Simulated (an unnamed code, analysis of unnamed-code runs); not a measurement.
# Charge state 0 of Mg_B in BP (F-43m), part 2 of 2

Wanted: the geometry of Mg_B at charge 0 in BP (F-43m), and the states that it brings. We take a cell of 64 host atoms with 1 B taken out and 1 Mg put in.

unnamed code; plane-wave PAW DFT, r2SCAN; relaxation and single points of a defect supercell.

So far: The structure; Relaxing the atoms, r2SCAN.

### Step 2. Relaxing the atoms, r2SCAN (continued)

Level of this step: plane-wave PAW DFT, r2SCAN; relaxation of all atoms of a defect supercell (unnamed code).

Relaxation path:

```
step  energy less that of the first step (eV)  largest force component (eV/Å)
   1                                   0.0000                          6.7637
   2                                  -5.3546                          2.3173
   3                                  -6.6614                          0.5321
   4                                  -6.7818                          0.2950
   5                                  -6.6860                          0.7084
   6                                  -6.8109                          0.0538
   7                                  -6.8126                          0.0411
   8                                  -6.8139                          0.0320
   9                                  -6.8143                          0.0084
  10                                  -6.8143                          0.0084
```

Relaxation step 5 was tried and not accepted.

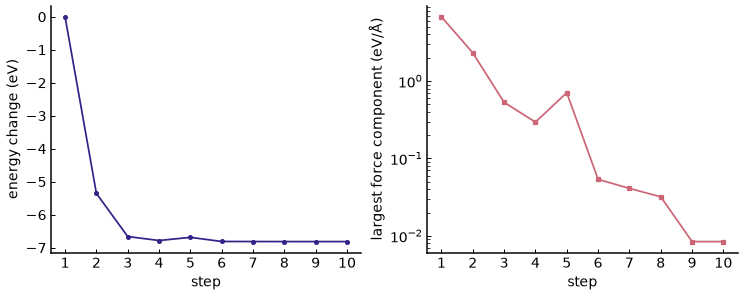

Energy and largest force along the relaxation.

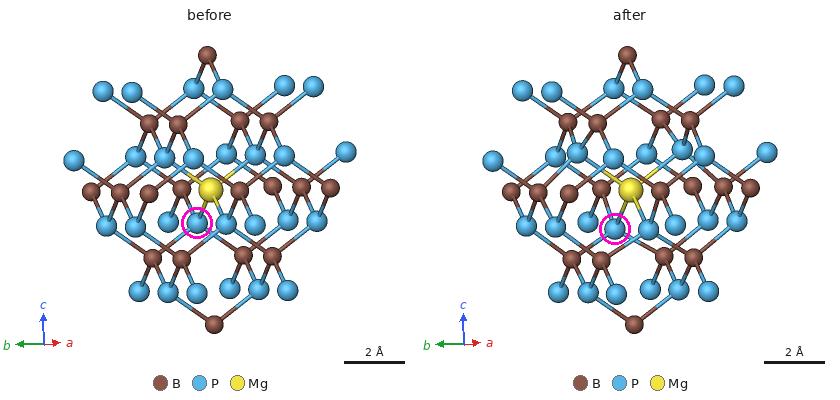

Before and after: the atoms that start within 5 Å of the centre. P53, which moves most, is ringed if it is among them.

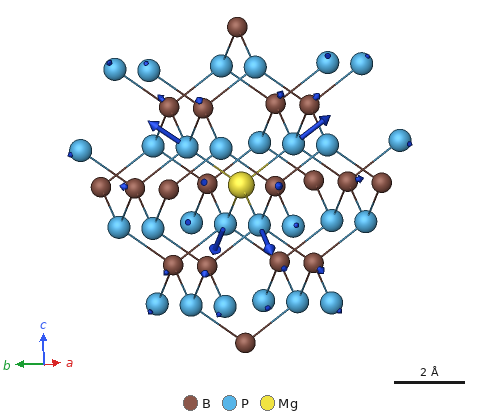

Displacements in the relaxation from the typed sites near the centre, exaggerated, the mean shift taken out; the longest in the cell stands for 0.35 Å.

The atoms that moved most (Å, from the sites as typed, ahead of the random displacement, the mean shift of all atoms taken out):

```
atom      dx      dy      dz  length
 P53   0.202  -0.201  -0.202   0.349
  P8  -0.175  -0.187   0.175   0.310
 P31  -0.172   0.173  -0.184   0.305
 P46   0.184   0.173   0.172   0.305
 B19  -0.052  -0.044   0.011   0.069
 B34  -0.011  -0.044   0.052   0.069
 B28  -0.051   0.012  -0.044   0.069
 B44   0.044   0.012   0.051   0.068
```

The largest force component ends at 0.0084 eV/Å, within the tolerance of 0.01 eV/Å. The energy fell by 6.81 eV, counted from the randomly displaced start.

Neighbours of Mg57 at the end:

```
atom  distance (Å)
  P8         2.272
 P31         2.272
 P46         2.272
 P53         2.310
 B50         3.251
 B51         3.251
 B60         3.254
 B12         3.272
 B34         3.272
 B19         3.272
 B28         3.275
 B44         3.275
 B27         3.275
 B42         3.275
 B58         3.278
 B59         3.278
```

### Step 3. Single point

The relaxed structure is kept and the sampling changed to a 2×2×2 shifted mesh. This run also reports how far each state near the gap is spread, and the spin density at the nuclei.

The sampling is now a 2×2×2 shifted mesh.

Input file q0_M1.point/input.yaml:

```yaml
crystal:
  checkpoint: "../q0_M1.relax_smeared.run"
  host: checkpoint
basis:
  ecutwfc: 500
  xc_grid: 2
hamiltonian:
  xc: r2scan
kpoints:
  mp_grid: { grid: [2, 2, 2], shift: [0.5, 0.5, 0.5] }
magnetization:
  spin_polarized: true
  initial_magnetization: 1
  spin_locking: { lock_magnetization: hard }
scf:
  occupations: { method: fermi_dirac, width: 0.01 }
  max_iter: 60
output:
  forces: true
  eigenvalues: true
  charged_corrections:
    epsilon: 9.3
    static_epsilon: 9.45
    defect_position: [0.5, 0.5, 0.5]
  eigenstates: { localisation: true }
  populations: true
  efg: {}
  band_densities: [{ bands: [v1, v1] }, { bands: [c1, c1] }]
  write_density: true
  write_potential: true
  volumetric_format: npy
  elf: true
checkpoint:
  read: "../q0_M1.relax_smeared.run"
  write: "../q0_M1.point.run"
  compress: false
  write_wavefunctions: false
  write_every: 100000
```

Launch:

```console
> dft run input.yaml --threads 4 --pin off --max-ram 7536MiB --backend cpu --events-out ev --progress --plain --runs-dir out
```

Numbers of over 12 decimals in the logs are rounded to 6 here.

What it wrote:

```text
[...]
crystal.checkpoint: the structure is that of <dir>, a `relax` run, at its step 10: its result, under r2scan at a charge of 0 e; 64 atoms read, 0 with a starting moment; crystal.structure_sha256 for this input is
[...]
Crystal: 64 atoms, lattice volume = 746.836 Å³
Basis set: ecut = 500 eV, 18949 PW (Γ), exchange–correlation on 144×144×144 points (8 copies of the dense FFT grid, shifted against one another)
Bands: 196, of which v1, the nominal top of the filled ones, is band 132 counted from 1 (131 counted from 0)
Symmetry: 1 space group operations
[...]
k-points: 4 of 8 (time reversal used)
[...]
Stability of the state it starts from, as read at its close in the collinear treatment: not read, because the mixer in use, unlike msr1, does not test its closes by its own steps (another_mixer); its run was given moments
Starting moments: Σ|m| = 1 μB on 64 of 64 sites; this step starts from the density that it was given
[...]
SCF iter   1: F=—  HF=-31099.274533 eV  |F-HF|=—  |Δ(HF+E_count)|=         —  Δρ=2.08e-3 (↑1.70e-3 ↓2.08e-3)  dr2=1.12e-1  dr2_τ=1.42e-3  dr2_m=3.60e-3  M=1.000 μB ∫|m|=1.100 μB  β_m=1.20  ethr=4.35e-5  ⟨swp⟩=5.4  Hψ=11453  notcnv=0
[...]
spin=Collinear: Resta preconditioning applied to the charge; magnetization (m = ρ↑ − ρ↓) channel mixes plain (no charge-response kernel on spin).
SCF iter   2: F=—  HF=-31099.268551 eV  |F-HF|=—  |Δ(HF+E_count)|=   5.98e-3  Δρ=1.29e-3 (↑1.27e-3 ↓1.29e-3)  dr2=5.80e-2  dr2_τ=9.29e-5  dr2_m=6.55e-5  M=1.000 μB ∫|m|=1.070 μB  β_m=1.20  ethr=4.28e-5  ⟨swp⟩=2.0  Hψ=2101  notcnv=0  κ⁻¹=1.0e0(r=1)
[...]
SCF iter  14: F=-31099.256848 eV  HF=-31099.256848 eV  |F-HF|=1.68e-9  |Δ(HF+E_count)|=  7.17e-10  Δρ=3.04e-7 (↑2.80e-7 ↓3.04e-7)  dr2=3.18e-9  dr2_τ=7.72e-11  dr2_m=3.67e-11  M=1.000 μB ∫|m|=1.063 μB  ethr=2.48e-12  ⟨swp⟩=8.2  Hψ=7286  notcnv=0
SCF 1 converged in 14 iterations: F = -31099.256848 eV  dr2 = 3.18e-9
[...]
this state was not tested for a lower state beside it, because the mixer in use, unlike msr1, does not test its closes by its own steps (another_mixer; see scf.mixing.algorithm and scf.lower_state_search)
SCF converged after 14 iterations
Magnetization: 1.0000 μB (132.0000 up, 131.0000 down)
Absolute magnetization: 1.0646 μB (∫|ρ↑−ρ↓|, with the PAW one-centre terms)
[...]
Per-site moments (μB) at R_I (Å): [(0.00337576, 0.810451), (0.00150787, 0.808400), (0.00151398, 0.808383), [... 61 left out ...]
Free energy (F): -31099.256848 eV
[...]
Internal energy: -31099.250617 eV  (E = F + TS)
E sigma→0 (E₀):  -31099.253733 eV
Entropy (-TS):   -0.006230 eV (-0.097 meV/atom)
Fermi energy:    9.415809 (↑ 10.259950, ↓ 9.415809) eV
[...]
--- Forces (eV/Å), atoms counted from 1 ---
  atom   1  B      0.05790708    -0.05796731    -0.05911867
  atom   2  B      0.08114614    -0.04120161    -0.08318571
  [... 5 atoms left out ...]
  atom   8  P     -0.01898473     0.15246971     0.01975167
  [... 18 atoms left out ...]
  atom  27  B      0.12352617    -0.12112138    -0.04577944
  [... 3 atoms left out ...]
  atom  31  P     -0.02318662     0.01753839     0.14478934
  [... 10 atoms left out ...]
  atom  42  B      0.04839744    -0.12115956    -0.12445300
  [... 3 atoms left out ...]
  atom  46  P     -0.14672227     0.01732905     0.02631342
  [... 3 atoms left out ...]
  atom  50  B     -0.00609061    -0.09965797    -0.09838128
  atom  51  B      0.09966722    -0.09889491     0.00803698
  [... 1 atom left out ...]
  atom  53  P     -0.16530490     0.15904757     0.16467742
  [... 3 atoms left out ...]
  atom  57  Mg     0.07582471    -0.06584780    -0.07566180
  [... 2 atoms left out ...]
  atom  60  B      0.10263221     0.00351612    -0.10189849
  [... 4 atoms left out ...]
  max |Σ_I F_I| component: 1.49e-3 eV/Å
--- PAW observables at the nuclei: V_zz in 10²¹ V/m², potentials from the cell's mean, atoms counted from 1 ---
  [... 14 lines on atoms farther from the defect left out ...]
  atom   8  P  V_zz =    -8.332550   η = 0.0813   by run symmetry: allowed
            electrostatic potential = -1496.526017 V   contact ρ = 15990.109513 e/Å³   contact ρ_s (e/Å³): all electrons +0.137405, valence +0.081235
  [... 36 lines on atoms farther from the defect left out ...]
  atom  27  B  V_zz =    -0.084144   η = 0.4372   by run symmetry: allowed
[...]
atom  31  P  V_zz =    -8.417687   η = 0.0791   by run symmetry: allowed
[...]
atom  42  B  V_zz =    -0.083127   η = 0.4640   by run symmetry: allowed
[...]
atom  46  P  V_zz =    -8.391880   η = 0.0801   by run symmetry: allowed
[...]
atom  50  B  V_zz =    +0.090205   η = 0.3520   by run symmetry: allowed
[...]
atom  51  B  V_zz =    +0.089690   η = 0.3412   by run symmetry: allowed
[...]
atom  53  P  V_zz =    -4.043875   η = 0.0019   by run symmetry: allowed
[...]
atom  57  Mg V_zz =    +1.353826   η = 0.0114   by run symmetry: allowed
[...]
atom  60  B  V_zz =    +0.092350   η = 0.3665   by run symmetry: allowed
[...]
--- Band table (eV; the first three rows and the last of 8) ---
[...]
[... further k-points left out ...]
--- Löwdin populations: 64 sites ---
  site symbol       q [e]    m [muB]
     0      B      3.6852     0.0048
     1      B      3.6860     0.0024
  [... 5 atoms left out ...]
     7      P      4.8099     0.0775
  [... 18 atoms left out ...]
    26      B      3.6904     0.0169
  [... 3 atoms left out ...]
    30      P      4.8119     0.0733
  [... 10 atoms left out ...]
    41      B      3.6904     0.0169
  [... 3 atoms left out ...]
    45      P      4.8113     0.0743
  [... 3 atoms left out ...]
    49      B      3.6939     0.0119
    50      B      3.6939     0.0118
  [... 1 atom left out ...]
    52      P      4.7016     0.2410
  [... 3 atoms left out ...]
    56     Mg      8.5578    -0.0010
  [... 2 atoms left out ...]
    59      B      3.6938     0.0121
  [... 4 atoms left out ...]
  spilling = 0.008543 (of n_electrons = 263.000000)
--- Band densities, each state counted as filled ---
  window                                       electrons  max residual (eV)  cut levels
  bands: [v1, v1]                    1.000000 + 1.000000             1.3e-4           2
  bands: [c1, c1]                    1.000000 + 1.000000             9.3e-5           2
```

Wall time 3.7 min (4 threads of Arm Neoverse V1, shared host); peak memory 4.2 GiB.

Under r2SCAN at a 2×2×2 shifted mesh the largest force component on this structure is 0.23 eV/Å, so it isn't at rest in these settings.

States next to the filling edge at the first k-point, on the run's own zero (eigenstates.tsv). The participation number counts the atoms that a state is spread over, of 64; bands count from 0.

```
spin  band  energy (eV)  occupation  participation  largest share on  share
down   125        7.936        1.00           44.0                B1   0.06
down   126        8.099        1.00           54.1               B17   0.03
down   127        8.519        1.00           50.8               P31   0.04
down   128        8.592        1.00           49.6               P53   0.05
down   129        8.674        1.00            9.1                P8   0.29
down   130        9.400        0.83           16.7               P31   0.15
down   131        9.540        0.00           17.0               P53   0.19
down   132       11.230        0.00           59.7                B4   0.03
down   133       11.251        0.00           60.2                P5   0.02
down   134       11.335        0.00           60.7               P64   0.03
down   135       11.786        0.00           60.2               P16   0.02
  up   126        8.072        1.00           54.2                B9   0.03
  up   127        8.488        1.00           49.4               P31   0.04
  up   128        8.507        1.00           39.2               P53   0.07
  up   129        8.551        1.00           11.3                P8   0.26
  up   130        9.304        1.00           24.8               P53   0.14
  up   131        9.306        1.00           18.4               P31   0.14
  up   132       11.212        0.00           59.7                B4   0.03
  up   133       11.238        0.00           60.3                P5   0.02
  up   134       11.313        0.00           60.8               P64   0.03
  up   135       11.761        0.00           60.2               B50   0.02
  up   136       11.790        0.00           62.1                P8   0.02
```

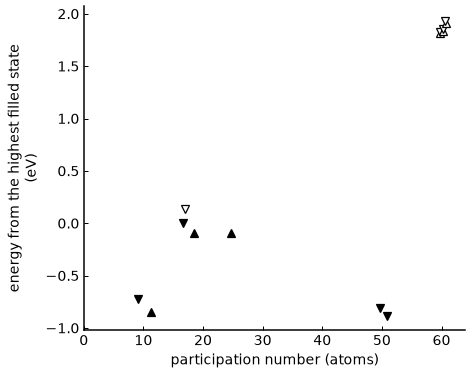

States next to the filling edge at the first k-point: energy against spread. Filled marks are occupied, open marks empty; triangles up and down are the spins.

Valence electrons by atom (Löwdin), nearest atoms first, with the excess over far atoms of the same element, which can also hold differences between inequivalent host sites (the log counts sites from 0):

```
atom  distance from the centre (Å)  electrons  excess
Mg57                          0.01      8.558       -
 P46                          2.26      4.811   0.587
 P31                          2.27      4.812   0.588
  P8                          2.28      4.810   0.586
 P53                          2.32      4.702   0.478
 B60                          3.26      3.694  -0.003
 B51                          3.26      3.694  -0.003
 B50                          3.26      3.694  -0.003
```

The largest moments in the atoms' spheres: P53 0.07, Mg57 0.03, P8 0.03, P46 0.02, P31 0.02, B17 0.02 μB.

Contact couplings A = (2/3) μ0 ge μB gN μN ρs / (2S h), for each element's most abundant magnetic isotope:

```
atom  isotope  distance from the centre (Å)  contact spin density (e/Å³)  A (MHz)
 P53      31P                          2.32                        0.475    127.6
  P8      31P                          2.28                        0.137     36.9
 P46      31P                          2.26                        0.131     35.2
 P31      31P                          2.27                        0.129     34.7
 P56      31P                          4.98                        0.106     28.5
 P55      31P                          4.98                        0.106     28.4
 P54      31P                          4.99                        0.106     28.4
  P7      31P                          4.98                       0.0254      6.8
  P6      31P                          4.98                       0.0253      6.8
  P5      31P                          4.97                       0.0250      6.7
```

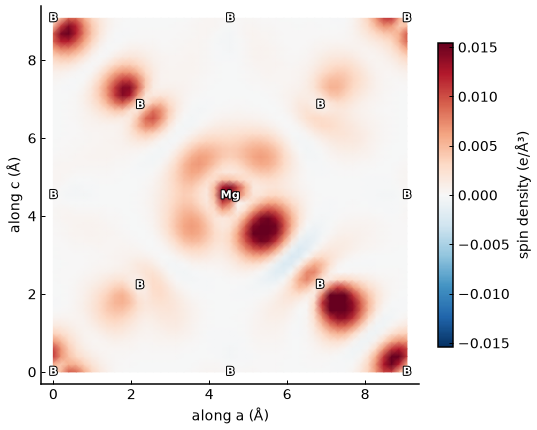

Spin density in the ac plane at fractional y = 0.500, through the centre, with atoms of B and Mg within 0.45 Å of it.

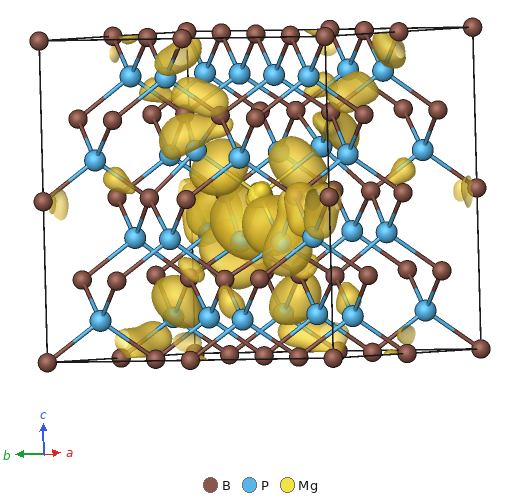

Surfaces of spin density = ±0.0066 e/Å³, which hold about 50 % of the integral of its size. The two colours are the two signs. Bonds to atoms that aren't drawn are left out.

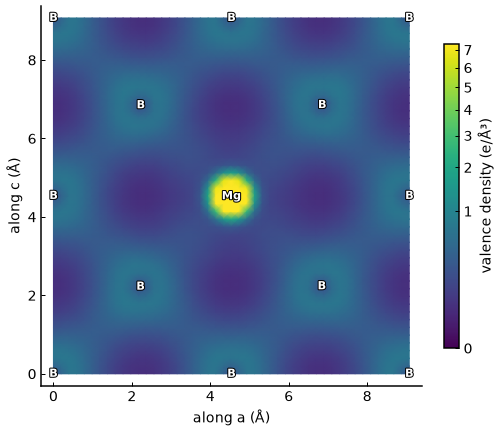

Valence density in the ac plane at fractional y = 0.500, through the centre, with atoms of B and Mg within 0.45 Å of it. It is the smooth field of the valence electrons, not physical close to the nuclei. The colour scale is stretched toward low values.

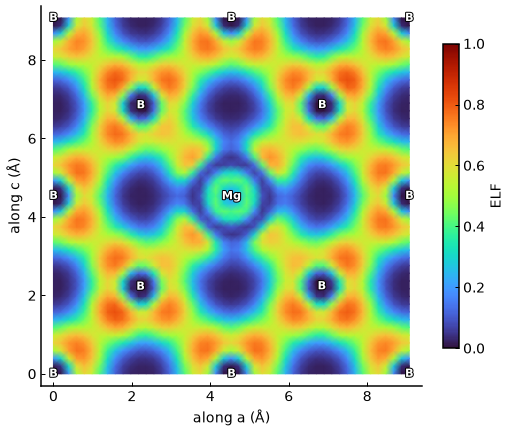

ELF in the ac plane at fractional y = 0.500, through the centre, with atoms of B and Mg within 0.45 Å of it. It is the smooth field of the valence electrons, not physical close to the nuclei.

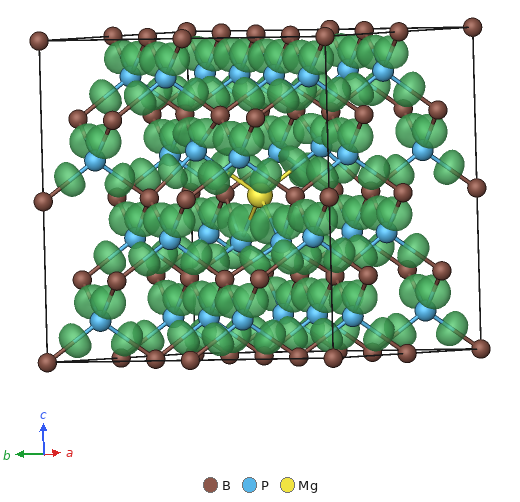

Surface of ELF = 0.85. Bonds to atoms that aren't drawn are left out.

From the caveats of place-levels on the r2SCAN run of this state at a 2×2×2 shifted mesh, each cut to its opening words:

- charge 0 (1 μB): its alignment with the host at atomic sites is doubtful: the mean over the far sites moves by -0.1078 eV from their farther parts to their nearer, more than [...]
- charge 0 (1 μB): its sublattices stand up to 0.0025 Å off the host's, which by the two runs' forces adds about +0.01 eV to its energy against the host's, and moves the band [...]
- charge 0 (1 μB): flagged: stability check not made

### Step 4. Outcome

| Item | Value |
| --- | --- |
| charge | 0 |
| total moment | 1.00 μB, locked in the input |
| energy gained in the first finished relaxation of this state as set up | 6.81 eV, from the randomly displaced start |
| largest displacement from the ideal sites | 0.35 Å |
| neighbours of Mg57 | P 2.27, P 2.27, P 2.27, P 2.31, B 3.25, B 3.25, B 3.25, B 3.27, B 3.27, B 3.27, B 3.27, B 3.27, B 3.28, B 3.28 Å |
| move of Mg57 off its site | 0.01 Å |
| states at the filling edge | filled in part |

At charge 0 the cell relaxes by 6.81 eV from its start (a figure that depends in part on that start) in its first finished relaxation; after the last one (r2SCAN) atoms stand up to 0.35 Å from the ideal sites. place-levels (r2SCAN) holds charge 0 at 1 μB, and puts (0/−1) at 0.26 eV above the valence top, with a gap of 1.41 eV. The energy fell by 6.814 eV from the randomly displaced start; against the sites as typed, P53 ends farthest off, by 0.35 Å, once the mean shift is taken out. Under r2SCAN at a 2×2×2 shifted mesh, some levels at the filling edge are filled in part, under a smearing of 0.01 eV. Under r2SCAN the spin or a carrier reads as spread out; as far as it is, those hyperfine couplings shrink as the cell grows and aren't those of a centre alone. Keep in mind: r2SCAN makes the gap too small and tends to spread out bound carriers; force components of up to 0.23 eV/Å remain in a run at the final settings.

[Logs are printed without paths, hosts, clocks, repeated set-up lines and the standing remarks that a program may print on its own settings, such as how far it seeks lower states.]

[Hosts, paths, dates, database ids (printed as entryN), source tags and the programs' standing remarks are cut or masked in the printed files.]

[A defect's name tells the site on which it was built; relaxed atoms can leave that site.]

[For some hosts the program warned that the k-mesh of the response run may be too coarse for force constants and the static dielectric constant; such warnings are not shown here.]
